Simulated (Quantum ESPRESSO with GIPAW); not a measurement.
# Chemical-shift anisotropy of ¹⁹F in Rb₂GeF₆

Rb₂GeF₆ (space group Fm3̄m, No. 225). Shieldings were computed by the GIPAW method with PBEsol in Quantum ESPRESSO, after the atoms had been relaxed in the given cell. The plot shows what the F site would give in a powder that doesn't spin, from the shielding tensor alone; couplings to other nuclei are left out, and 2.4 ppm of broadening is added. No reference line is used, so all values count from the isotropic shift.

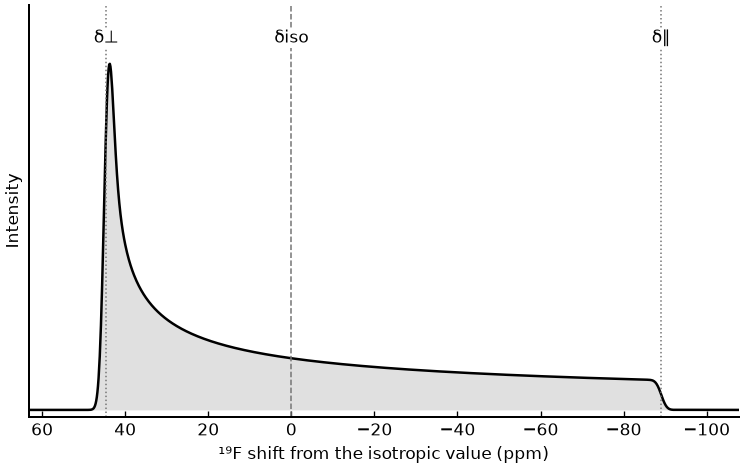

Each F atom has one Ge and four Rb at 1.82 to 3.00 Å. Two of the three principal shifts coincide, so the pattern has one high edge at δ⊥ = 44.5 ppm, where the field lies across the unique axis, and runs out at δ∥ = −89.1 ppm, where it lies along it. Far more crystallites have the axis across the field than along it, which is why the edge at δ⊥ is the high one. The span is 133.6 ppm. Fast spinning at the magic angle would gather all this into one line at zero, the mean of the three. The most shielded direction (δ₃₃) points along the short bond to Ge. The run says nothing on whether this crystal structure is the stable one.

Measured cost of this study's runs, whether or not they are used above (PBEsol, Rb2GeF6, 9 atoms, k-mesh 3×3×3, cutoff 55 Ry), all on 4 MPI ranks of Arm Neoverse V1, shared host:

| program | run | wall time |
| --- | --- | --- |
| Quantum ESPRESSO's pw.x | SCF | 23 s |
| Quantum ESPRESSO's gipaw.x | NMR shieldings | 2.9 min |

Each time is that of one step. Some steps read the files of earlier runs, which need not all be listed here.

[This study's Quantum ESPRESSO runs used a patched development version (8.0dev).]
